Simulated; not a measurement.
# MgF2 (P4_2/mnm): As_Mg, q = −1, part 2 of 2

One charge state (−1) of a substitutional impurity in MgF2 (P4_2/mnm), run in a cell of 72 host atoms with 1 Mg taken out and 1 As put in.

Plane-wave PAW DFT, PBEsol; relaxation and single points of a defect supercell at fixed charge in a uniform background.

So far: The starting structure; Relaxing the atoms, PBEsol.

### Step 2. Relaxing the atoms, PBEsol (continued)

Level of this step: plane-wave PAW DFT, PBEsol; relaxation of all atoms of a defect supercell at fixed charge in a uniform background; PAW set soft_1.

Relaxation path:

| step | energy less that of the first step (eV) | largest force component (eV/Å) |
| --- | --- | --- |
| 1 | 0.0000 | 2.5196 |
| 2 | -1.4642 | 2.3643 |
| 3 | -3.0392 | 1.8160 |
| 4 | -3.9418 | 0.7643 |
| 5 | -4.3594 | 0.4092 |
| 6 | -4.5666 | 0.2930 |
| 7 | -4.6028 | 0.4006 |
| 8 | -4.6859 | 0.0714 |
| 9 | -4.6810 | 0.1801 |
| 10 | -4.7030 | 0.0268 |
| 11 | -4.7055 | 0.0192 |

Relaxation step 9 was tried and not accepted.

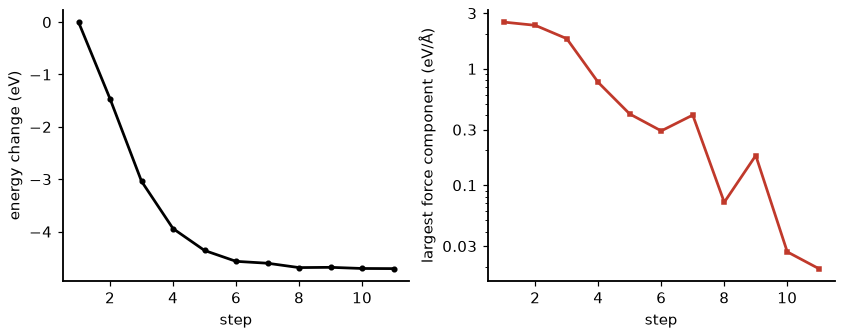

Energy and largest force along the relaxation.

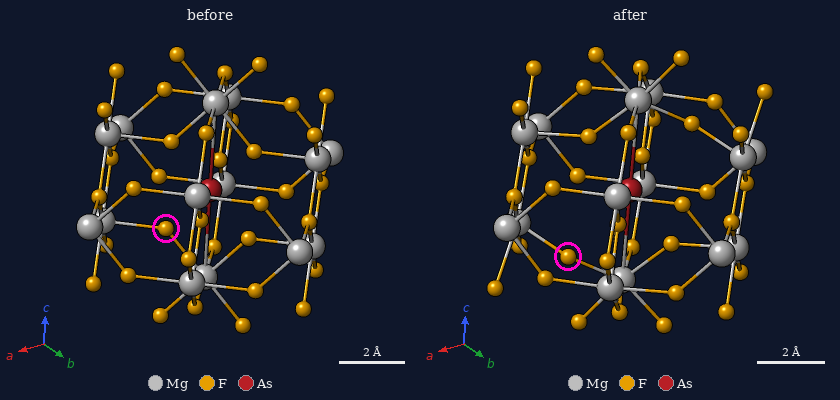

Before and after: the atoms that start within 5 Å of the centre. F48, which moves most, is ringed if it is among them.

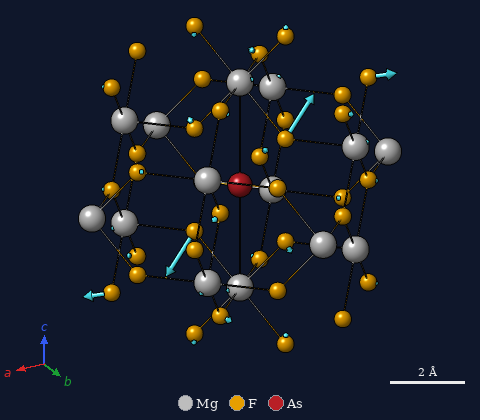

Displacements in the relaxation from the typed sites near the centre, exaggerated, the mean shift taken out; the longest in the cell stands for 0.97 Å.

The atoms that moved most (Å, from the sites as typed, ahead of the random displacement, the mean shift of all atoms taken out):

| atom | dx | dy | dz | length |
| --- | --- | --- | --- | --- |
| F48 | 0.625 | 0.058 | -0.736 | 0.967 |
| F34 | -0.617 | -0.050 | 0.734 | 0.960 |
| F45 | 0.373 | -0.278 | -0.101 | 0.476 |
| F23 | -0.370 | 0.276 | 0.099 | 0.472 |
| F65 | -0.065 | 0.155 | -0.027 | 0.170 |
| F3 | 0.062 | -0.152 | 0.026 | 0.166 |
| F6 | 0.119 | 0.101 | -0.046 | 0.163 |
| F58 | -0.118 | -0.100 | 0.046 | 0.161 |

The largest force component ends at 0.0192 eV/Å, within the tolerance of 0.02 eV/Å. The energy fell by 4.71 eV, counted from the randomly displaced start.

Neighbours of As68 at the end:

| atom | distance (Å) |
| --- | --- |
| F15 | 2.119 |
| F71 | 2.120 |
| F54 | 2.152 |
| F28 | 2.152 |
| F34 | 2.868 |
| F48 | 2.868 |
| Mg62 | 3.074 |
| Mg56 | 3.074 |

Among the bonds that opened: F34–As68 2.00 to 2.87 Å; F48–As68 2.00 to 2.87 Å.

### Step 3. Single point

The relaxed structure is kept and the sampling changed to a 2×2×2 shifted mesh. This run also reports how far each state near the gap is spread.

The sampling is now a 2×2×2 shifted mesh.

File qm1.point/input.yaml:

```yaml
crystal:
  checkpoint: "../qm1.relax.run"
  host: checkpoint
total_charge: -1
basis:
  ecutwfc: 420
  xc_grid: 2
hamiltonian:
  xc: pbesol
  pseudopotentials: { kind: paw, paw: { folder: soft_1 }, xc_functional: pbe }
kpoints:
  mp_grid: { grid: [2, 2, 2], shift: [0.5, 0.5, 0.5] }
scf:
  occupations: { method: fermi_dirac, width: 0.01 }
  max_iter: 60
output:
  forces: true
  eigenvalues: true
  charged_corrections:
    epsilon: [2.03, 2.03, 2.06]
    static_epsilon: [5.73, 5.73, 4.84]
    defect_position: [0.5, 0.5, 0.666667]
  eigenstates: { localisation: true }
  populations: true
  band_densities: [{ bands: [v1, v1] }, { bands: [c1, c1] }]
  write_density: true
  write_potential: true
  volumetric_format: npy
checkpoint:
  read: "../qm1.relax.run"
  write: "../qm1.point.run"
  compress: false
  write_wavefunctions: false
  write_every: 100000
```

Command:

```bash
> dft run input.yaml --threads 4 --pin off --max-ram 15073MiB --backend cpu --events-out ev --progress --plain --runs-dir out
```

Numbers of over 12 decimals in the logs are rounded to 6 here.

The program printed:

```text
[...]
crystal.checkpoint: the structure is that of <dir>, a `relax` run, at its step 11: its result, under pbesol at a charge of -1 e; 72 atoms read, 0 with a starting moment; crystal.structure_sha256 for this input is
[...]
Crystal: 72 atoms, lattice volume = 791.292 Å³
Basis set: ecut = 420 eV, 15483 PW (Γ), exchange–correlation on 128×128×128 points (8 copies of the dense FFT grid, shifted against one another)
Bands: 363, of which v1, the nominal top of the filled ones, is band 291 counted from 1 (290 counted from 0)
Symmetry: 1 space group operations
[...]
k-points: 4 of 8 (time reversal used)
[...]
Stability of the state it starts from, as read at its close in the unpolarized treatment: not read negative (Ritz values of 1 − χ₀K, real part plus size of imaginary part, from 1.0 to 1.2, by its mixing steps under no symmetry)
[...]
iter 1 solved again at ethr=3.62e-8 eV; its pass at ethr=3.10e-3 eV (dr2=2.11e-4 eV) is discarded
[...]
SCF iter   4: F=-87315.945860 eV  HF=-87315.945860 eV  |F-HF|=2.78e-9  |Δ(HF+E_count)|=   2.11e-8  Δρ=2.12e-6  dr2=4.06e-8  ethr=1.72e-11  ⟨swp⟩=12.2  Hψ=10203  notcnv=0
SCF 1 converged in 4 iterations: F = -87315.945860 eV  dr2 = 4.06e-8
[...]
SCF converged after 4 iterations
Free energy (F): -87315.945860 eV
[...]
Internal energy: -87315.945860 eV  (E = F + TS)
E sigma→0 (E₀):  -87315.945860 eV
Fermi energy:    8.458069 eV
[...]
--- Forces (eV/Å), atoms counted from 1 ---
  atom   1  Mg     0.00656267    -0.00072246     0.00031008
  atom   2  Mg    -0.00019060     0.00513604    -0.00326707
  [... 12 atoms left out ...]
  atom  15  F     -0.00634453    -0.00448055    -0.00130236
  [... 12 atoms left out ...]
  atom  28  F     -0.00065790    -0.00331913    -0.00292708
  [... 5 atoms left out ...]
  atom  34  F     -0.00247314    -0.00124374    -0.00763954
  [... 13 atoms left out ...]
  atom  48  F      0.00029426     0.00242764     0.00647678
  [... 4 atoms left out ...]
  atom  53  F      0.00377960    -0.00280426     0.00005870
  atom  54  F     -0.00047334     0.00717492     0.00231686
  [... 1 atom left out ...]
  atom  56  Mg     0.00101119    -0.00005259    -0.00771903
  [... 5 atoms left out ...]
  atom  62  Mg     0.00716186     0.00041339     0.00690732
  [... 5 atoms left out ...]
  atom  68  As    -0.00379059     0.00051432    -0.00173892
  [... 2 atoms left out ...]
  atom  71  F      0.00390243     0.00236873     0.00146344
  [... 1 atom left out ...]
  max |Σ_I F_I| component: 8.06e-6 eV/Å
[...]
F Makov-Payne    = n/a  (the rows are of the electrons' constant alone; dft place-levels tells what screens the charge)
[...]
--- Band table (eV) ---
[...]
[... further k-points left out ...]
--- Löwdin populations: 72 sites ---
  site symbol       q [e]
     0     Mg      8.3469
     1     Mg      8.3466
  [... 12 atoms left out ...]
    14      F      7.6525
  [... 12 atoms left out ...]
    27      F      7.6504
  [... 5 atoms left out ...]
    33      F      7.7850
  [... 13 atoms left out ...]
    47      F      7.7847
  [... 4 atoms left out ...]
    52      F      7.7761
    53      F      7.6501
  [... 1 atom left out ...]
    55     Mg      8.3539
  [... 5 atoms left out ...]
    61     Mg      8.3540
  [... 5 atoms left out ...]
    67     As     14.6650
  [... 2 atoms left out ...]
    70      F      7.6529
  [... 1 atom left out ...]
  spilling = 0.004283 (of n_electrons = 582.000000)
--- Band densities, each state counted as filled ---
  window                                       electrons  max residual (eV)  cut levels
  bands: [v1, v1]                               2.000000             3.3e-9           0
  bands: [c1, c1]                               2.000000             2.0e-4           0
```

It took 65 s on 4 threads of Intel Xeon Platinum 8259CL at 2.50GHz (Skylake/Cascade Lake), shared host; peak memory 5 GiB; 3.9 min of CPU time.

Under PBEsol at a 2×2×2 shifted mesh the largest force component on this structure is 0.02 eV/Å.

States next to the filling edge at the first k-point, on the run's own zero (eigenstates.tsv). The participation number counts the atoms that a state is spread over, of 72; bands count from 0.

| spin | band | energy (eV) | occupation | participation | largest share on | share |
| --- | --- | --- | --- | --- | --- | --- |
| both | 285 | 2.668 | 2.00 | 10.6 | F34 | 0.18 |
| both | 286 | 2.764 | 2.00 | 2.7 | F48 | 0.60 |
| both | 287 | 2.768 | 2.00 | 2.6 | F34 | 0.61 |
| both | 288 | 2.809 | 2.00 | 4.9 | F34 | 0.29 |
| both | 289 | 3.339 | 2.00 | 8.4 | As68 | 0.17 |
| both | 290 | 7.594 | 2.00 | 2.5 | As68 | 0.62 |
| both | 291 | 9.349 | 0.00 | 4.4 | As68 | 0.44 |
| both | 292 | 9.562 | 0.00 | 6.0 | As68 | 0.37 |
| both | 293 | 10.159 | 0.00 | 28.3 | As68 | 0.15 |
| both | 294 | 11.197 | 0.00 | 57.9 | As68 | 0.03 |
| both | 295 | 11.283 | 0.00 | 54.5 | F11 | 0.03 |

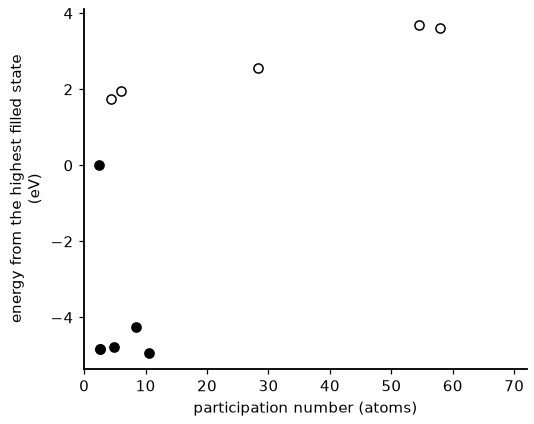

States next to the filling edge at the first k-point: energy against spread. Filled marks are occupied, open marks empty.

Under PBEsol at the first k-point of a 2×2×2 shifted mesh, the highest filled state is spread over 2 of 72 atoms, and the lowest empty one, 1.76 eV above it, is spread over 4 of 72 atoms.

Löwdin populations of the atoms near the centre, and their excess over far atoms of the same element, which can also hold differences between inequivalent host sites (the log counts sites from 0):

| atom | distance from the centre (Å) | electrons | excess |
| --- | --- | --- | --- |
| As68 | 0.01 | 14.665 | - |
| F71 | 2.11 | 7.653 | -0.125 |
| F15 | 2.12 | 7.652 | -0.125 |
| F28 | 2.15 | 7.650 | -0.127 |
| F54 | 2.15 | 7.650 | -0.128 |
| F48 | 2.86 | 7.785 | 0.007 |
| F34 | 2.87 | 7.785 | 0.007 |
| Mg62 | 3.07 | 8.354 | 0.006 |

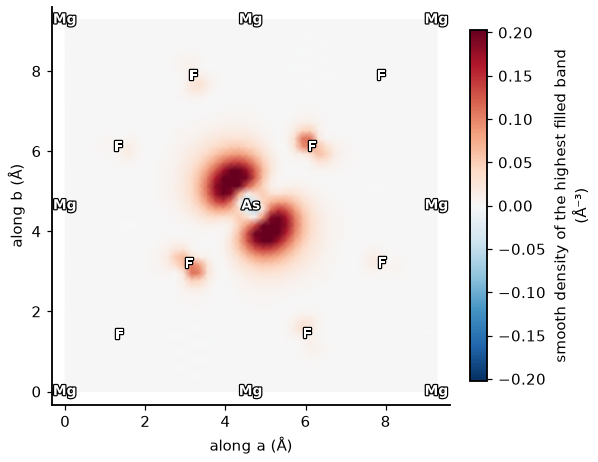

Smooth density of the highest filled band in the ab plane at fractional z = 0.667, through the centre, with atoms of Mg and F and As within 0.45 Å of it.

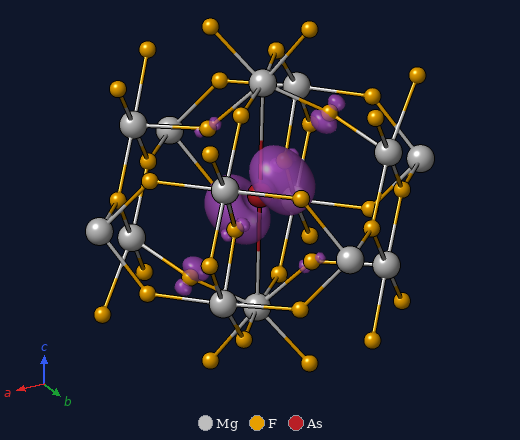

Surface of smooth density of the highest filled band = 0.096 Å⁻³, which holds about 50 % of the integral of its size. Atoms within 5.5 Å of the centre are drawn.

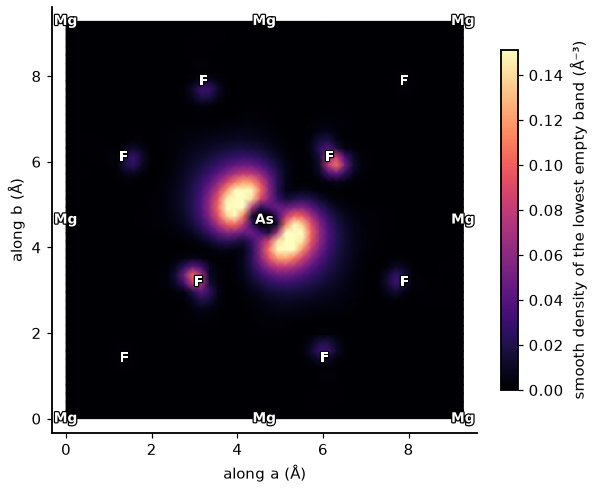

Smooth density of the lowest empty band in the ab plane at fractional z = 0.667, through the centre, with atoms of Mg and F and As within 0.45 Å of it.

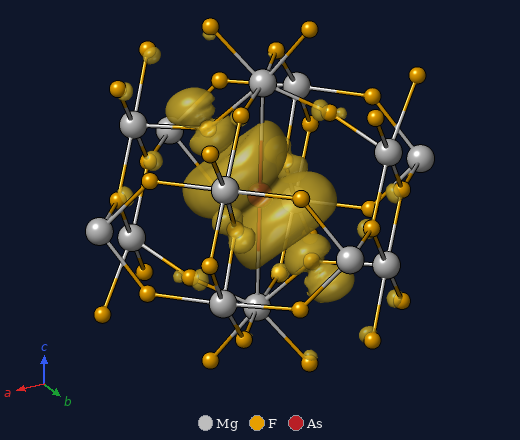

Surface of smooth density of the lowest empty band = 0.017 Å⁻³, which holds about 70 % of the integral of its size. Atoms within 5.5 Å of the centre are drawn.

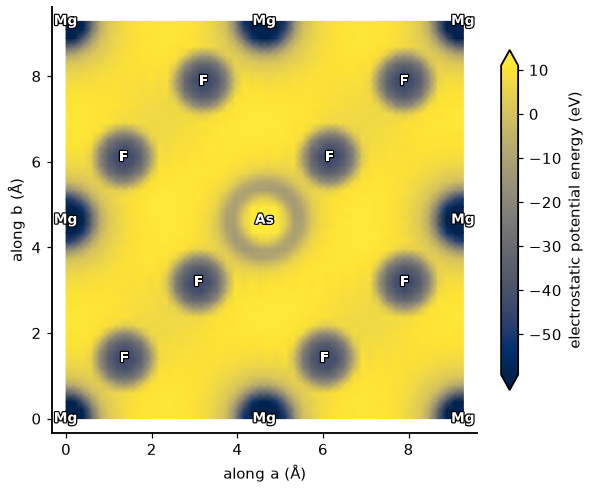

Electrostatic potential energy in the ab plane at fractional z = 0.667, through the centre, with atoms of Mg and F and As within 0.45 Å of it. With pseudopotentials it is smooth inside the atoms' cores, unlike the true potential.

From the caveats of place-levels on the PBEsol run of this state at a 2×2×2 shifted mesh, each cut to its opening words:

- charge −1: its alignment with the host at atomic sites is doubtful: the mean over the far sites moves by +0.1139 eV from their farther parts to their nearer, more than [...]
- charge −1: the far atoms show a dipole or second moment of the defect's charge, for which the correction takes or leaves out 0.062 eV: further moments aren't read, and [...]
- charge −1: its displacements don't fall off away from the defect: farther atoms stand 0.03 Å off the host's places

### Step 4. What came out

```json
{"charge": "−1", "total moment": "none, the run has no spin polarisation", "energy gained in the first finished relaxation of this state as set up": "4.71 eV, from the randomly displaced start", "largest displacement from the ideal sites": "0.97 Å", "neighbours of As68": "F 2.12, F 2.12, F 2.15, F 2.15, F 2.87, F 2.87 Å", "correction by place-levels, image charge and alignment (PBEsol)": "0.23 eV", "move of As68 off its site": "0.00 Å", "highest filled state at the first k-point": "spread over 2 of 72 atoms", "lowest empty state at the first k-point": "1.76 eV above it, spread over 4 of 72 atoms"}
```

At charge −1 the cell relaxes by 4.71 eV from its start (a figure that depends in part on that start) in its first finished relaxation; after the last one (PBEsol) atoms stand up to 0.97 Å from the ideal sites; at the first k-point the highest filled state is spread over 2 of 72 atoms and the lowest empty one lies 1.76 eV above it. place-levels (PBEsol) holds charge −1 at 0 μB, and puts (0/−1) at 5.87 eV above the valence top, with a gap of 6.89 eV. The energy fell by 4.705 eV from the randomly displaced start; against the sites as typed, F48 ends farthest off, by 0.97 Å, once the mean shift is taken out. Against a neutral run at the same places, place-levels reads the difference in charge as narrow (1.15 Å where it is widest against the cell, wide from 1.59 Å); the carrier so read can be that of either run. What this leaves open: PBEsol makes the gap too small and tends to spread out bound carriers.

[Logs are printed without paths, hosts, clocks, repeated set-up lines and the standing remarks that a program may print on its own settings, such as how far it seeks lower states.]

[Hosts, paths, dates, database ids (printed as entryN), source tags and the programs' standing remarks are cut or masked in the printed files.]

[A defect's name tells the site on which it was built; relaxed atoms can leave that site.]

[For some hosts the program warned that the k-mesh of the response run may be too coarse for force constants and the static dielectric constant; such warnings are not shown here.]
